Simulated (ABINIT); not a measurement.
# Ca2Ge (Fm-3m): G0W0 in ABINIT against the bands in the screening

Aim: move the bands in the screening of a G0W0 run on Ca2Ge (Fm-3m) over a wide range.

Calculated with ABINIT 10.8.3; LDA and many-body steps on it, plane waves.

## 1. Set-up

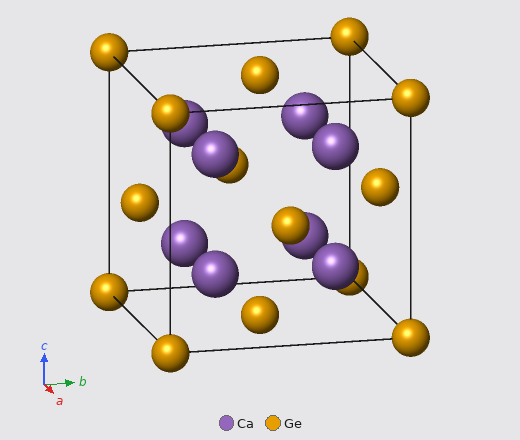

The starting structure, seen slightly off an axis (calcium purple, germanium orange). This picture shows the conventional cell, with its axes. Some periodic images of atoms are drawn too.

The cell and positions are those that the Materials Project relaxed with its own functionals (PBE, PBE+U or r2SCAN), kept fixed.

## 2. Screening, 2×2×2 mesh, 25 bands, screening to 106.1 eV

This step: ABINIT 10.8.3; RPA screening on LDA, plane waves, norm-conserving pseudopotentials.

The RPA dielectric matrix is built and inverted for each q.

File run.abi:

```
acell 3*1.0 Angstrom
rprim 
  -0.000000000000 3.593705330000 3.593705330000
  3.593705330000 -0.000000000000 3.593705330000
  3.593705330000 3.593705330000 -0.000000000000
ntypat 2
znucl 20 32
natom 3
typat 1 1 2
xred 
  0.750000000000 0.750000000000 0.750000000000
  0.250000000000 0.250000000000 0.250000000000
  0.000000000000 0.000000000000 0.000000000000
pp_dirpath "pseudos"
pseudos "Ca.upf, Ge.upf"
ecut 35
ngkpt 2 2 2
nshiftk 1
shiftk 0 0 0
kptopt 1
chksymbreak 0
istwfk *1
occopt 1
irdwfk 1
optdriver 3
nband 25
ecuteps 3.9
inclvkb 2
awtr 1
symchi 1
indata_prefix "in"
outdata_prefix "out"
tmpdata_prefix "tmp"
```

The run is started by

```sh
$ OMP_NUM_THREADS=1 mpirun -n 4 abinit run.abi > log
```

The program printed:

```text
.Version 10.8.3 of ABINIT. v10.8.2 released Aug 2026.

 Symmetries : space group Fm -3 m (#225); Bravais cF (face-center cubic)
[... echo of the input left out ...]
== DATASET  1 ==================================================================
-   mpi_nproc: 4, omp_nthreads: 1 (-1 if OMP is not activated)

--- !DatasetInfo
iteration_state: {dtset: 1, }
dimensions: {natom: 3, nkpt: 3, mband: 25, nsppol: 1, nspinor: 1, nspden: 1, mpw: 6230, }
cutoff_energies: {ecut:  35.0, pawecutdg:  -1.0, }
electrons: {nelect:   3.40000000E+01, charge:   0.00000000E+00, occopt:   1.00000000E+00, tsmear:   1.00000000E-02, }

 SCREENING: Calculation of the susceptibility and dielectric matrices

 Based on a program developped by R.W. Godby, V. Olevano, G. Onida, and L. Reining.
 Incorporated in ABINIT by V. Olevano, G.-M. Rignanese, and M. Torrent.
.Using double precision arithmetic ; gwpc =  8

[... cell and pseudopotentials left out ...]
--------------------------------------------------------------------------------

 ==== K-mesh for the wavefunctions ====
 Number of points in the irreducible wedge :     3
[... list of points left out ...]
 Together with 48 symmetry operations and time-reversal symmetry
 yields     8 points in the full Brillouin Zone.

 ==== Q-mesh for the screening function ====
 Number of points in the irreducible wedge :     3
[... list of points left out ...]
 Together with 48 symmetry operations and time-reversal symmetry
 yields     8 points in the full Brillouin Zone.

 setmesh: FFT mesh size selected  =    36x   36x   36
          total number of points  =        46656

 vcoul_init : cutoff-mode = AUXILIARY_FUNCTION
 q-points for optical limit:   1
     1)      0.000010    0.000020    0.000030

- screening: taking advantage of time-reversal symmetry
- Maximum band index for partially occupied states nbvw = 17
- Remaining bands to be divided among processors   nbcw = 8
- Number of bands treated by each node ~2

 Number of electrons calculated from density =   34.0000; Expected =   34.0000
 average of density, n =  0.054278
 r_s =    1.6384
 omega_plasma =   22.4734 [eV]

 calculating chi0 at frequencies [eV] :
  1    0.000000E+00    0.000000E+00
  2    0.000000E+00    2.247336E+01

--------------------------------------------------------------------------------
  q-point number  1        q = ( 0.000000, 0.000000, 0.000000) [r.l.u.]
--------------------------------------------------------------------------------
[... chi0 elements left out ...]
 For q-point:  0.000010 0.000020 0.000030
  dielectric constant =  60.6565
  dielectric constant without local fields =  83.3412

  Average fulfillment of the sum rule on Im[epsilon] for q-point    1 :     10.66  [%]
[... wings left out ...]
  q-point number  2        q = ( 0.500000, 0.000000, 0.000000) [r.l.u.]
--------------------------------------------------------------------------------
[... chi0 elements left out ...]
  Average fulfillment of the sum rule on Im[epsilon] for q-point    2 :     16.98  [%]

 [... 1 further q-points ...]
```

It took 3.6 s on 4 MPI ranks of Arm Neoverse V1, shared host; peak memory 0.57 GiB.

This step gave:

```
ε∞ with local fields, on this mesh, along the program's q direction : 60.66
the same without local fields                                       : 83.34
plasma frequency                                                    : 22.47 eV
plane waves in the screening matrix                                 : 259
```

Local fields lower ε∞ by 27 %. On a Γ-centred mesh this coarse the value itself is usually too large, while a short band sum pulls it down.

## 3. 25 bands

The self-energy is evaluated for the states that the input lists, and the levels follow from it, in one-shot runs by the linearised quasiparticle equation.

This step: G0W0 on LDA, plane waves, norm-conserving pseudopotentials.

run.abi, as its differences from that of step 2:

```diff
@@ -24,8 +24,17 @@
 irdwfk 1
-optdriver 3
-nband 25
+optdriver 4
+nband 55
+gwcalctyp 0
+ecutsigx 35
+symsigma 1
+nkptgw 2
+kptgw 
+  0.5000000000 0.5000000000 0.0000000000
+  0.0000000000 0.0000000000 0.0000000000
+bdgw 
+  16 19
+  15 20
 ecuteps 3.9
-inclvkb 2
-awtr 1
-symchi 1
+irdscr 1
+ppmodel 1
 indata_prefix "in"
```

The program printed:

```text
.Version 10.8.3 of ABINIT. v10.8.2 released Aug 2026.

 Symmetries : space group Fm -3 m (#225); Bravais cF (face-center cubic)
[... echo of the input left out ...]
== DATASET  1 ==================================================================
-   mpi_nproc: 4, omp_nthreads: 1 (-1 if OMP is not activated)

--- !DatasetInfo
iteration_state: {dtset: 1, }
dimensions: {natom: 3, nkpt: 3, mband: 55, nsppol: 1, nspinor: 1, nspden: 1, mpw: 6230, }
cutoff_energies: {ecut:  35.0, pawecutdg:  -1.0, }
electrons: {nelect:   3.40000000E+01, charge:   0.00000000E+00, occopt:   1.00000000E+00, tsmear:   1.00000000E-02, }

 SIGMA: Calculation of the GW corrections

 Based on a program developped by R.W. Godby, V. Olevano, G. Onida, and L. Reining.
 Incorporated in ABINIT by V. Olevano, G.-M. Rignanese, and M. Torrent.
.Using double precision arithmetic ; gwpc =  8

[... cell and pseudopotentials left out ...]
--------------------------------------------------------------------------------

 ==== K-mesh for the wavefunctions ====
 Number of points in the irreducible wedge :     3
[... list of points left out ...]
 Together with 48 symmetry operations and time-reversal symmetry
 yields     8 points in the full Brillouin Zone.

 ==== Q-mesh for screening function ====
 Number of points in the irreducible wedge :     3
[... list of points left out ...]
 Together with 48 symmetry operations and time-reversal symmetry
 yields     8 points in the full Brillouin Zone.

 vcoul_init : cutoff-mode = AUXILIARY_FUNCTION
 q-points for optical limit:   1
     1)      0.000010    0.000020    0.000030
 setmesh: FFT mesh size selected  =    54x   54x   54
          total number of points  =       157464

 Number of electrons calculated from density =   34.0000; Expected =   34.0000
 average of density, n =  0.054278
 r_s =    1.6384
 omega_plasma =   22.4734 [eV]

 === KS Band Gaps ===
  >>>> For spin  1
   Minimum direct gap =   0.5482 [eV], located at k-point      :   0.5000  0.5000  0.0000
   Fundamental gap    =   0.5482 [eV], Top of valence bands at :   0.5000  0.5000  0.0000
                                       Bottom of conduction at :   0.5000  0.5000  0.0000
 SIGMA fundamental parameters:
 PLASMON POLE MODEL  1
 number of plane-waves for SigmaX                 6183
 number of plane-waves for SigmaC and W            259
 number of plane-waves for wavefunctions          6183
 number of bands                                    55
 number of independent spin polarizations            1
 number of spinorial components                      1
 number of k-points in IBZ                           3
 number of q-points in IBZ                           3
 number of symmetry operations                      48
 number of k-points in BZ                            8
 number of q-points in BZ                            8
 number of frequencies for dSigma/dE                 9
 frequency step for dSigma/dE [eV]                0.25
 number of omega for Sigma on real axis              0
 max omega for Sigma on real axis  [eV]           0.00
 zcut for avoiding poles [eV]                     0.10

 EPSILON^-1 parameters (SCR file):
 dimension of the eps^-1 matrix on file            259
 dimension of the eps^-1 matrix used               259
 number of plane-waves for wavefunctions          6183
 number of bands                                    25
 number of q-points in IBZ                           3
 number of frequencies                               2
 number of real frequencies                          1
 number of imag frequencies                          1

 matrix elements of self-energy operator (all in [eV])

 Perturbative Calculation

--- !SelfEnergy_ee
iteration_state: {dtset: 1, }
kpoint     : [   0.500,    0.500,    0.000, ]
spin       : 1
KS_gap     :    0.548
QP_gap     :    1.494
Delta_QP_KS:    0.946
data: !SigmaeeData |
     Band     E0 <VxcDFT>   SigX SigC(E0)      Z dSigC/dE  Sig(E)    E-E0       E
       16   3.440 -10.703 -12.366   1.818   0.782  -0.279 -10.582   0.122   3.561
       17   3.440 -10.703 -12.366   1.818   0.782  -0.279 -10.582   0.122   3.561
       18   3.988  -8.170  -3.892  -2.892   0.770  -0.298  -7.102   1.068   5.055
       19   5.084 -10.729  -5.225  -3.319   0.760  -0.316  -9.069   1.660   6.743

--- !SelfEnergy_ee
iteration_state: {dtset: 1, }
kpoint     : [   0.000,    0.000,    0.000, ]
spin       : 1
KS_gap     :    1.561
QP_gap     :    2.093
Delta_QP_KS:    0.532
data: !SigmaeeData |
     Band     E0 <VxcDFT>   SigX SigC(E0)      Z dSigC/dE  Sig(E)    E-E0       E
       15   3.044 -10.949 -11.991   1.650   0.779  -0.284 -10.475   0.474   3.518
       16   3.044 -10.949 -11.991   1.650   0.779  -0.284 -10.475   0.474   3.518
       17   3.044 -10.949 -11.991   1.650   0.779  -0.284 -10.475   0.474   3.518
       18   4.606  -9.138  -4.890  -2.959   0.780  -0.282  -8.132   1.006   5.611
       19   5.251 -11.827  -5.754  -3.493   0.752  -0.330  -9.888   1.939   7.191
       20   5.251 -11.827  -5.754  -3.493   0.752  -0.330  -9.888   1.939   7.191

== END DATASET(S) ==============================================================
================================================================================

 -outvars: echo values of variables after computation  --------
           etotal      0.0000000000E+00
            nband          55
             nkpt           3
          spgroup         225
 [... the other variables as echoed above ...]

 Calculation completed.
```

Elapsed: 5.4 s, on 4 MPI ranks; peak memory 0.81 GiB.

Numbers from this step:

```yaml
g0w0_gap_on_the_points_computed: 1.494 eV
starting_gap_on_the_mesh: 0.5483 eV
k_of_the_valence_top: 0.5, 0.5, 0
k_of_the_conduction_bottom: 0.5, 0.5, 0
z_at_the_valence_top: 0.782
z_at_the_conduction_bottom: 0.77
least_direct_g0w0_gap_on_the_computed_points: 1.494 eV
```

The gap on the mesh goes from 0.55 eV to 1.49 eV, a correction of +0.95 eV.

## 4. Screening, 2×2×2 mesh, 55 bands, screening to 106.1 eV

This step: RPA screening on LDA, plane waves, norm-conserving pseudopotentials.

run.abi, as its differences from that of step 3:

```diff
@@ -24,17 +24,8 @@
 irdwfk 1
-optdriver 4
+optdriver 3
 nband 55
-gwcalctyp 0
-ecutsigx 35
-symsigma 1
-nkptgw 2
-kptgw 
-  0.5000000000 0.5000000000 0.0000000000
-  0.0000000000 0.0000000000 0.0000000000
-bdgw 
-  16 19
-  15 20
 ecuteps 3.9
-irdscr 1
-ppmodel 1
+inclvkb 2
+awtr 1
+symchi 1
 indata_prefix "in"
```

The program printed:

```text
.Version 10.8.3 of ABINIT. v10.8.2 released Aug 2026.

 Symmetries : space group Fm -3 m (#225); Bravais cF (face-center cubic)
[... echo of the input left out ...]
== DATASET  1 ==================================================================
-   mpi_nproc: 4, omp_nthreads: 1 (-1 if OMP is not activated)

--- !DatasetInfo
iteration_state: {dtset: 1, }
dimensions: {natom: 3, nkpt: 3, mband: 55, nsppol: 1, nspinor: 1, nspden: 1, mpw: 6230, }
cutoff_energies: {ecut:  35.0, pawecutdg:  -1.0, }
electrons: {nelect:   3.40000000E+01, charge:   0.00000000E+00, occopt:   1.00000000E+00, tsmear:   1.00000000E-02, }

 SCREENING: Calculation of the susceptibility and dielectric matrices

 Based on a program developped by R.W. Godby, V. Olevano, G. Onida, and L. Reining.
 Incorporated in ABINIT by V. Olevano, G.-M. Rignanese, and M. Torrent.
.Using double precision arithmetic ; gwpc =  8

[... cell and pseudopotentials left out ...]
--------------------------------------------------------------------------------

 ==== K-mesh for the wavefunctions ====
 Number of points in the irreducible wedge :     3
[... list of points left out ...]
 Together with 48 symmetry operations and time-reversal symmetry
 yields     8 points in the full Brillouin Zone.

 ==== Q-mesh for the screening function ====
 Number of points in the irreducible wedge :     3
[... list of points left out ...]
 Together with 48 symmetry operations and time-reversal symmetry
 yields     8 points in the full Brillouin Zone.

 setmesh: FFT mesh size selected  =    36x   36x   36
          total number of points  =        46656

 vcoul_init : cutoff-mode = AUXILIARY_FUNCTION
 q-points for optical limit:   1
     1)      0.000010    0.000020    0.000030

- screening: taking advantage of time-reversal symmetry
- Maximum band index for partially occupied states nbvw = 17
- Remaining bands to be divided among processors   nbcw = 38
- Number of bands treated by each node ~9

 Number of electrons calculated from density =   34.0000; Expected =   34.0000
 average of density, n =  0.054278
 r_s =    1.6384
 omega_plasma =   22.4734 [eV]

 calculating chi0 at frequencies [eV] :
  1    0.000000E+00    0.000000E+00
  2    0.000000E+00    2.247336E+01

--------------------------------------------------------------------------------
  q-point number  1        q = ( 0.000000, 0.000000, 0.000000) [r.l.u.]
--------------------------------------------------------------------------------
[... chi0 elements left out ...]
 For q-point:  0.000010 0.000020 0.000030
  dielectric constant =  63.6087
  dielectric constant without local fields =  84.3792

  Average fulfillment of the sum rule on Im[epsilon] for q-point    1 :     38.34  [%]
[... wings left out ...]
  q-point number  2        q = ( 0.500000, 0.000000, 0.000000) [r.l.u.]
--------------------------------------------------------------------------------
[... chi0 elements left out ...]
  Average fulfillment of the sum rule on Im[epsilon] for q-point    2 :     45.51  [%]

 [... 1 further q-points ...]
```

Run time: 6.1 s. Hardware: 4 MPI ranks; peak memory 0.7 GiB.

Numbers from this step:

| Item | Value |
| --- | --- |
| ε∞ with local fields, on this mesh, along the program's q direction | 63.61 |
| the same without local fields | 84.38 |
| plasma frequency | 22.47 eV |
| plane waves in the screening matrix | 259 |

## 5. 55 bands

This step: G0W0 on LDA, plane waves, norm-conserving pseudopotentials.

run.abi, as its differences from that of step 4:

```diff
@@ -24,8 +24,17 @@
 irdwfk 1
-optdriver 3
+optdriver 4
 nband 55
+gwcalctyp 0
+ecutsigx 35
+symsigma 1
+nkptgw 2
+kptgw 
+  0.5000000000 0.5000000000 0.0000000000
+  0.0000000000 0.0000000000 0.0000000000
+bdgw 
+  16 19
+  15 20
 ecuteps 3.9
-inclvkb 2
-awtr 1
-symchi 1
+irdscr 1
+ppmodel 1
 indata_prefix "in"
```

The program printed:

```text
.Version 10.8.3 of ABINIT. v10.8.2 released Aug 2026.

 Symmetries : space group Fm -3 m (#225); Bravais cF (face-center cubic)
[... echo of the input left out ...]
== DATASET  1 ==================================================================
-   mpi_nproc: 4, omp_nthreads: 1 (-1 if OMP is not activated)

--- !DatasetInfo
iteration_state: {dtset: 1, }
dimensions: {natom: 3, nkpt: 3, mband: 55, nsppol: 1, nspinor: 1, nspden: 1, mpw: 6230, }
cutoff_energies: {ecut:  35.0, pawecutdg:  -1.0, }
electrons: {nelect:   3.40000000E+01, charge:   0.00000000E+00, occopt:   1.00000000E+00, tsmear:   1.00000000E-02, }

 SIGMA: Calculation of the GW corrections

 Based on a program developped by R.W. Godby, V. Olevano, G. Onida, and L. Reining.
 Incorporated in ABINIT by V. Olevano, G.-M. Rignanese, and M. Torrent.
.Using double precision arithmetic ; gwpc =  8

[... cell and pseudopotentials left out ...]
--------------------------------------------------------------------------------

 ==== K-mesh for the wavefunctions ====
 Number of points in the irreducible wedge :     3
[... list of points left out ...]
 Together with 48 symmetry operations and time-reversal symmetry
 yields     8 points in the full Brillouin Zone.

 ==== Q-mesh for screening function ====
 Number of points in the irreducible wedge :     3
[... list of points left out ...]
 Together with 48 symmetry operations and time-reversal symmetry
 yields     8 points in the full Brillouin Zone.

 vcoul_init : cutoff-mode = AUXILIARY_FUNCTION
 q-points for optical limit:   1
     1)      0.000010    0.000020    0.000030
 setmesh: FFT mesh size selected  =    54x   54x   54
          total number of points  =       157464

 Number of electrons calculated from density =   34.0000; Expected =   34.0000
[...]
number of omega for Sigma on real axis              0
 max omega for Sigma on real axis  [eV]           0.00
 zcut for avoiding poles [eV]                     0.10

 EPSILON^-1 parameters (SCR file):
 dimension of the eps^-1 matrix on file            259
 dimension of the eps^-1 matrix used               259
 number of plane-waves for wavefunctions          6183
 number of bands                                    55
 number of q-points in IBZ                           3
 number of frequencies                               2
 number of real frequencies                          1
 number of imag frequencies                          1

 matrix elements of self-energy operator (all in [eV])

 Perturbative Calculation

--- !SelfEnergy_ee
iteration_state: {dtset: 1, }
kpoint     : [   0.500,    0.500,    0.000, ]
spin       : 1
KS_gap     :    0.548
QP_gap     :    1.146
Delta_QP_KS:    0.598
data: !SigmaeeData |
     Band     E0 <VxcDFT>   SigX SigC(E0)      Z dSigC/dE  Sig(E)    E-E0       E
       16   3.440 -10.703 -12.366   1.773   0.772  -0.295 -10.618   0.085   3.525
       17   3.440 -10.703 -12.366   1.773   0.772  -0.295 -10.618   0.085   3.525
       18   3.988  -8.170  -3.892  -3.407   0.785  -0.274  -7.487   0.683   4.671
[...]
--- !SelfEnergy_ee
iteration_state: {dtset: 1, }
kpoint     : [   0.000,    0.000,    0.000, ]
spin       : 1
KS_gap     :    1.561
QP_gap     :    1.857
Delta_QP_KS:    0.295
data: !SigmaeeData |
     Band     E0 <VxcDFT>   SigX SigC(E0)      Z dSigC/dE  Sig(E)    E-E0       E
[...]
19   5.251 -11.827  -5.754  -4.016   0.770  -0.298 -10.243   1.584   6.835
       20   5.251 -11.827  -5.754  -4.016   0.770  -0.298 -10.243   1.584   6.835

== END DATASET(S) ==============================================================
================================================================================

 -outvars: echo values of variables after computation  --------
           etotal      0.0000000000E+00
            nband          55
             nkpt           3
          spgroup         225
 [... the other variables as echoed above ...]

 Calculation completed.
```

It took 5.3 s on 4 MPI ranks; peak memory 0.81 GiB.

This step gave:

```yaml
g0w0_gap_on_the_points_computed: 1.146 eV
starting_gap_on_the_mesh: 0.5483 eV
k_of_the_valence_top: 0.5, 0.5, 0
k_of_the_conduction_bottom: 0.5, 0.5, 0
z_at_the_valence_top: 0.772
z_at_the_conduction_bottom: 0.785
least_direct_g0w0_gap_on_the_computed_points: 1.146 eV
```

Against the run before, the gap moves by −0.348 eV.

[end of part 1 of 2]

[Paths, hosts, dates, memory and timing lines, banners, echoed tables and standing remarks are left out of the program output.]

[Logs are printed without paths, hosts, clocks, repeated set-up lines and the standing remarks that a program may print on its own settings, such as how far it seeks lower states.]

[Runs of the session that timed out or met a known fault of the program may be left out.]

[Hosts, paths, dates, database ids (printed as entryN), source tags and the programs' standing remarks are cut or masked in the printed files.]

[G0W0 gaps are taken among the corrected bands and points alone; a level outside them can change the order at an edge.]

[Where the unnamed code stands beside ABINIT at settings called matched, ABINIT's density can come from a denser mesh and the files from another edition; pairs whose starting gaps differed by over 0.03 eV were left out, so agreement reads better than it is.]
